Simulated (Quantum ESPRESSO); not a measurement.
## Grüneisen parameters and expansion of CaF2 (Fm-3m)

Aim: how the vibrations of CaF2 shift with volume, and the expansion that follows.

Experimental results on record:
- heat capacity C_P per formula unit 68.7 J/mol/K near room temperature (given in “High-Throughput Prediction of Finite-Temperature Properties using the Quasi-Harmonic Approximation”, 2016, arXiv:1603.06924)

Main program and level: Quantum ESPRESSO 7.5; DFT LDA, scalar-relativistic, plane waves, GBRV ultrasoft pseudopotentials.

## 1. The structure

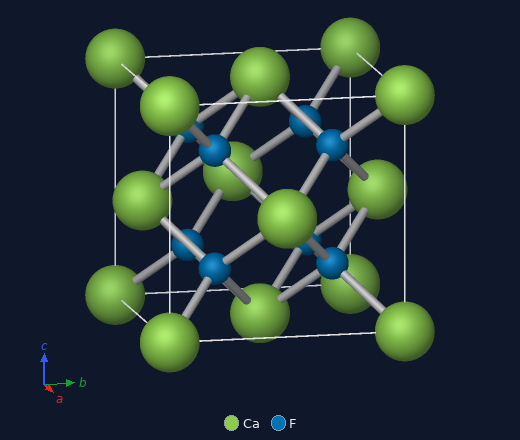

The cell as given, slightly off an axis (calcium green, fluorine blue). This picture shows the conventional cell, with its axes. Some periodic images of atoms are drawn too.

## 2. Probe on a coarse mesh

Before spending time, one coarse run tells the gap and the pressure of the starting cell.

probe.in

```
&control
   calculation = 'scf'
   prefix = 'x'
   outdir = './tmp'
   pseudo_dir = './pseudo'
   tprnfor = .true.
   tstress = .true.
   verbosity = 'high'
/
&system
   ibrav = 0
   nat = 3
   ntyp = 2
   ecutwfc = 45.0
   ecutrho = 270.0
   occupations = 'smearing'
   smearing = 'gaussian'
   degauss = 0.01
/
&electrons
   conv_thr = 1.0d-07
   mixing_beta = 0.7
   electron_maxstep = 100
/
ATOMIC_SPECIES
 Ca     40.0780  Ca.upf
 F      18.9984  F.upf
CELL_PARAMETERS angstrom
     0.000000000    2.731000000    2.731000000
     2.731000000    0.000000000    2.731000000
     2.731000000    2.731000000    0.000000000
ATOMIC_POSITIONS crystal
 Ca     0.000000000   0.000000000   0.000000000
 F      0.250000000   0.250000000   0.250000000
 F      0.750000000   0.750000000   0.750000000
K_POINTS automatic
 6 6 6 0 0 0
```

The run is started by

```bash
> OMP_NUM_THREADS=1 mpirun -n 8 pw.x -nk 8 -in probe.in > probe.out
```

What it wrote:

```text
Program PWSCF v.7.5

     This program is part of the open-source Quantum ESPRESSO suite
     for quantum simulation of materials; please cite
         "P. Giannozzi et al., J. Phys.:Condens. Matter 21 395502 (2009);
         "P. Giannozzi et al., J. Phys.:Condens. Matter 29 465901 (2017);
         "P. Giannozzi et al., J. Chem. Phys. 152 154105 (2020);
     in publications or presentations arising from this work. More details at

     Message from routine setup:
     using ibrav=0 with symmetry is DISCOURAGED, use correct ibrav instead

     G-vector sticks info
     --------------------
     sticks:   dense  smooth     PW     G-vecs:    dense   smooth      PW
     Sum        1003     661    199                20539    11191    1917

     Using Slab Decomposition

     bravais-lattice index     =            0
     lattice parameter (alat)  =       7.2985  a.u.
     unit-cell volume          =     274.9107 (a.u.)^3
     number of atoms/cell      =            3
     number of atomic types    =            2
     number of electrons       =        24.00
     number of Kohn-Sham states=           16
     kinetic-energy cutoff     =      45.0000  Ry
     charge density cutoff     =     270.0000  Ry
     scf convergence threshold =      1.0E-07
     mixing beta               =       0.7000
     number of iterations used =            8  plain     mixing
     Exchange-correlation=  SLA  PZ   NOGX NOGC
                           (   1   1   0   0   0   0   0)

     celldm(1)=   7.298533  celldm(2)=   0.000000  celldm(3)=   0.000000
     celldm(4)=   0.000000  celldm(5)=   0.000000  celldm(6)=   0.000000

     crystal axes: (cart. coord. in units of alat)
               a(1) = (   0.000000   0.707107   0.707107 )
               a(2) = (   0.707107   0.000000   0.707107 )
               a(3) = (   0.707107   0.707107   0.000000 )

     reciprocal axes: (cart. coord. in units 2 pi/alat)
               b(1) = ( -0.707107  0.707107  0.707107 )
               b(2) = (  0.707107 -0.707107  0.707107 )
               b(3) = (  0.707107  0.707107 -0.707107 )

     PseudoPot. # 1 for Ca read from file:
     ./pseudo/Ca.upf
     Pseudo is Ultrasoft + core correction, Zval = 10.0
     Using radial grid of  845 points,  6 beta functions with:
                l(1) =   0
                l(2) =   0
                l(3) =   1
                l(4) =   1
                l(5) =   2
                l(6) =   2
     Q(r) pseudized with  8 coefficients,  rinner =    1.500   1.500   1.500
                                                       1.500   1.500

     PseudoPot. # 2 for F  read from file:
     ./pseudo/F.upf
     Pseudo is Ultrasoft, Zval =  7.0
     Using radial grid of  799 points,  4 beta functions with:
                l(1) =   0
                l(2) =   0
                l(3) =   1
                l(4) =   1
     Q(r) pseudized with  8 coefficients,  rinner =    0.950   0.950   0.950

     atomic species   valence    mass     pseudopotential
     Ca               10.00    40.07800     Ca( 1.00)
     F                 7.00    18.99840     F ( 1.00)

     48 Sym. Ops., with inversion, found

                                    s                        frac. trans.

      isym =  1     identity

 cryst.   s( 1) = (     1          0          0      )
                  (     0          1          0      )
                  (     0          0          1      )

 cart.    s( 1) = (  1.0000000 -0.0000000  0.0000000 )
                  ( -0.0000000  1.0000000  0.0000000 )
                  ( -0.0000000  0.0000000  1.0000000 )

      isym =  2     180 deg rotation - cart. axis [0,0,1]

 cryst.   s( 2) = (     0          1         -1      )
                  (     1          0         -1      )
                  (     0          0         -1      )

 cart.    s( 2) = ( -1.0000000  0.0000000  0.0000000 )
                  (  0.0000000 -1.0000000  0.0000000 )
                  (  0.0000000 -0.0000000  1.0000000 )

      isym =  3     180 deg rotation - cart. axis [0,1,0]

 cryst.   s( 3) = (     0         -1          1      )
                  (     0         -1          0      )
                  (     1         -1          0      )

 cart.    s( 3) = ( -1.0000000 -0.0000000 -0.0000000 )
                  (  0.0000000  1.0000000 -0.0000000 )
                  (  0.0000000  0.0000000 -1.0000000 )

      isym =  4     180 deg rotation - cart. axis [1,0,0]

 cryst.   s( 4) = (    -1          0          0      )
                  (    -1          0          1      )
                  (    -1          1          0      )

 cart.    s( 4) = (  1.0000000  0.0000000 -0.0000000 )
                  ( -0.0000000 -1.0000000 -0.0000000 )
                  ( -0.0000000 -0.0000000 -1.0000000 )

      isym =  5     180 deg rotation - cart. axis [1,1,0]

 cryst.   s( 5) = (    -1          0          1      )
[...]
cart.    s( 5) = ( -0.0000000  1.0000000 -0.0000000 )
[...]
isym =  6     180 deg rotation - cart. axis [1,-1,0]

 cryst.   s( 6) = (     0         -1          0      )
[...]
cart.    s( 6) = (  0.0000000 -1.0000000 -0.0000000 )
[...]
isym =  7      90 deg rotation - cart. axis [0,0,-1]

 cryst.   s( 7) = (     0          1          0      )
[...]
cart.    s( 7) = (  0.0000000  1.0000000  0.0000000 )
[...]
isym =  8      90 deg rotation - cart. axis [0,0,1]

 cryst.   s( 8) = (     1          0         -1      )
[...]
cart.    s( 8) = ( -0.0000000 -1.0000000  0.0000000 )
[...]
isym =  9     180 deg rotation - cart. axis [1,0,1]

 cryst.   s( 9) = (    -1          1          0      )
[...]
cart.    s( 9) = (  0.0000000  0.0000000  1.0000000 )
[...]
isym = 10     180 deg rotation - cart. axis [-1,0,1]

 cryst.   s(10) = (     0          0         -1      )
[...]
cart.    s(10) = ( -0.0000000  0.0000000 -1.0000000 )
[...]
isym = 11      90 deg rotation - cart. axis [0,1,0]

 cryst.   s(11) = (     0          0          1      )
[...]
cart.    s(11) = ( -0.0000000 -0.0000000  1.0000000 )
[...]
isym = 12      90 deg rotation - cart. axis [0,-1,0]

 cryst.   s(12) = (     1         -1          0      )
[...]
cart.    s(12) = (  0.0000000 -0.0000000 -1.0000000 )
[...]
isym = 13     180 deg rotation - cart. axis [0,1,1]

[...]
occupation numbers
     1.0000   1.0000   1.0000   1.0000   1.0000   1.0000   1.0000   1.0000
     1.0000   1.0000   1.0000   1.0000   0.0000   0.0000   0.0000   0.0000

          k =-0.3536-0.3536 0.3536 (  1404 PWs)   bands (ev):

   -32.5379 -16.7710 -16.2482 -13.8036 -13.8036 -13.2111   1.3788   1.3788
     1.6058   1.6586   2.0827   2.0827  12.2033  12.2033  12.5921  13.2399

     occupation numbers
     1.0000   1.0000   1.0000   1.0000   1.0000   1.0000   1.0000   1.0000
     1.0000   1.0000   1.0000   1.0000   0.0000   0.0000   0.0000   0.0000

          k = 0.2357 0.0000-0.0000 (  1391 PWs)   bands (ev):

[...]
occupation numbers
[...]
k = 0.3536 0.1179-0.1179 (  1400 PWs)   bands (ev):

[...]
occupation numbers
[...]
k =-0.2357-0.4714 0.4714 (  1411 PWs)   bands (ev):

[...]
occupation numbers
[...]
k =-0.1179-0.3536 0.3536 (  1407 PWs)   bands (ev):

[...]
occupation numbers
[...]
k = 0.0000-0.2357 0.2357 (  1380 PWs)   bands (ev):

[...]
occupation numbers
[...]
k = 0.4714 0.0000-0.0000 (  1379 PWs)   bands (ev):

[...]
occupation numbers
[...]
k =-0.1179-0.5893 0.5893 (  1402 PWs)   bands (ev):

[...]
occupation numbers
[...]
k =-0.0000-0.4714 0.4714 (  1420 PWs)   bands (ev):

[...]
occupation numbers
[...]
k =-0.7071 0.0000 0.0000 (  1388 PWs)   bands (ev):

[...]
occupation numbers
[...]
k =-0.2357-0.4714 0.7071 (  1392 PWs)   bands (ev):

[...]
occupation numbers
[...]
k =-0.1179-0.3536 0.5893 (  1404 PWs)   bands (ev):

   -32.5288 -16.6571 -16.5334 -13.8502 -13.4805 -13.3460   0.7819   0.8164
     1.7416   1.9115   2.5903   2.6432  11.2653  12.4848  12.7518  12.9770

     occupation numbers
     1.0000   1.0000   1.0000   1.0000   1.0000   1.0000   1.0000   1.0000
     1.0000   1.0000   1.0000   1.0000   0.0000   0.0000   0.0000   0.0000

          k =-0.7071 0.2357 0.0000 (  1404 PWs)   bands (ev):

   -32.5258 -16.8124 -16.3910 -13.8737 -13.6044 -13.1952   0.3980   0.9658
     1.5530   2.2058   2.6217   2.8726  11.0503  12.5456  12.7010  13.1314

     occupation numbers
     1.0000   1.0000   1.0000   1.0000   1.0000   1.0000   1.0000   1.0000
     1.0000   1.0000   1.0000   1.0000   0.0000   0.0000   0.0000   0.0000

     the Fermi energy is     6.2297 ev

!    total energy              =    -172.58970944 Ry
     estimated scf accuracy    <       0.00000009 Ry
     smearing contrib. (-TS)   =      -0.00000000 Ry
     internal energy E=F+TS    =    -172.58970944 Ry

     The total energy is F=E-TS. E is the sum of the following terms:
     one-electron contribution =     -68.35901118 Ry
     hartree contribution      =      46.03781992 Ry
     xc contribution           =     -30.21654082 Ry
     ewald contribution        =    -120.05197736 Ry

     convergence has been achieved in   7 iterations

     Forces acting on atoms (cartesian axes, Ry/au):

     atom    1 type  1   force =     0.00000000    0.00000000   -0.00000000
     atom    2 type  2   force =     0.00000000    0.00000000    0.00000000
     atom    3 type  2   force =     0.00000000    0.00000000    0.00000000
     The non-local contrib.  to forces
     atom    1 type  1   force =     0.00000000    0.00000000    0.00000000
     atom    2 type  2   force =    -0.00000000    0.00000000   -0.00000000
     atom    3 type  2   force =    -0.00000000   -0.00000000    0.00000000
     The ionic contribution  to forces
     atom    1 type  1   force =     0.00000000    0.00000000    0.00000000
     atom    2 type  2   force =     0.00000000    0.00000000    0.00000000
     atom    3 type  2   force =    -0.00000000    0.00000000    0.00000000
     The local contribution  to forces
     atom    1 type  1   force =     0.00000000    0.00000000   -0.00000000
     atom    2 type  2   force =    -0.00000000   -0.00000000   -0.00000000
     atom    3 type  2   force =    -0.00000000   -0.00000000   -0.00000000
     The core correction contribution to forces
     atom    1 type  1   force =     0.00000000   -0.00000000    0.00000000
     atom    2 type  2   force =     0.00000000    0.00000000    0.00000000
     atom    3 type  2   force =     0.00000000    0.00000000    0.00000000
     The Hubbard contrib.    to forces
     atom    1 type  1   force =     0.00000000    0.00000000    0.00000000
     atom    2 type  2   force =     0.00000000    0.00000000    0.00000000
     atom    3 type  2   force =     0.00000000    0.00000000    0.00000000
     The SCF correction term to forces
     atom    1 type  1   force =    -0.00000000    0.00000000   -0.00000000
     atom    2 type  2   force =    -0.00000000   -0.00000000   -0.00000000
     atom    3 type  2   force =     0.00000000    0.00000000    0.00000000

     Total force =     0.000000     Total SCF correction =     0.000000

     Computing stress (Cartesian axis) and pressure

          total   stress  (Ry/bohr**3)                   (kbar)     P=      -63.92
  -0.00043455   0.00000000   0.00000000          -63.92        0.00        0.00
   0.00000000  -0.00043455  -0.00000000            0.00      -63.92       -0.00
  -0.00000000  -0.00000000  -0.00043455           -0.00       -0.00      -63.92

     kinetic stress (kbar)  19974.98     -0.00     -0.00
                               -0.00  19974.98     -0.00
                               -0.00     -0.00  19974.98

     local   stress (kbar)  -5103.14     -0.00      0.00
                               -0.00  -5103.14     -0.00
                                0.00     -0.00  -5103.14

     nonloc. stress (kbar)   3252.45     -0.00      0.00
                               -0.00   3252.45     -0.00
                                0.00     -0.00   3252.45

     hartree stress (kbar)   8211.63     -0.00     -0.00
                               -0.00   8211.63      0.00
                               -0.00      0.00   8211.63

     exc-cor stress (kbar)  -4071.20      0.00      0.00
                                0.00  -4071.20      0.00
                                0.00      0.00  -4071.20

     corecor stress (kbar)   -915.32      0.00     -0.00
                                0.00   -915.32     -0.00
                               -0.00     -0.00   -915.32

     ewald   stress (kbar) -21413.32      0.00     -0.00
                                0.00 -21413.32      0.00
                               -0.00      0.00 -21413.32

     hubbard stress (kbar)      0.00      0.00      0.00
                                0.00      0.00      0.00
                                0.00      0.00      0.00

     DFT-D   stress (kbar)      0.00      0.00      0.00
[...]
XDM     stress (kbar)      0.00      0.00      0.00
[...]
dft-nl  stress (kbar)      0.00      0.00      0.00
                                0.00      0.00      0.00
                                0.00      0.00      0.00

     TS-vdW  stress (kbar)      0.00      0.00      0.00
                                0.00      0.00      0.00
                                0.00      0.00      0.00

     MDB     stress (kbar)      0.00      0.00      0.00
                                0.00      0.00      0.00
                                0.00      0.00      0.00

     3D-RISM stress (kbar)      0.00      0.00      0.00
                                0.00      0.00      0.00
                                0.00      0.00      0.00

     Writing all to output data dir ./tmp/x.save/ :
     XML data file, charge density, pseudopotentials, collected wavefunctions

   JOB DONE.
```

The job ended after 3.4 s (8 MPI ranks of Intel Xeon at 2.70GHz, shared host).

This step gave:

```yaml
volume_per_atom: 13.58 Å³
pressure: -6.392 GPa
gap_on_the_k_mesh: 6.903 eV
```

The start is under -6.4 GPa at this level and looks like an insulator or semiconductor on this mesh.

[end of part 1 of 8]

[Logs are printed without paths, hosts, clocks, repeated set-up lines and the standing remarks that a program may print on its own settings, such as how far it seeks lower states.]

[Hosts, paths, dates, database ids (printed as entryN), source tags and the programs' standing remarks are cut or masked in the printed files.]

[A step with changed settings may run another functional than the one named; its input shows which.]

[Of the runs on displaced cells, only some may be shown.]
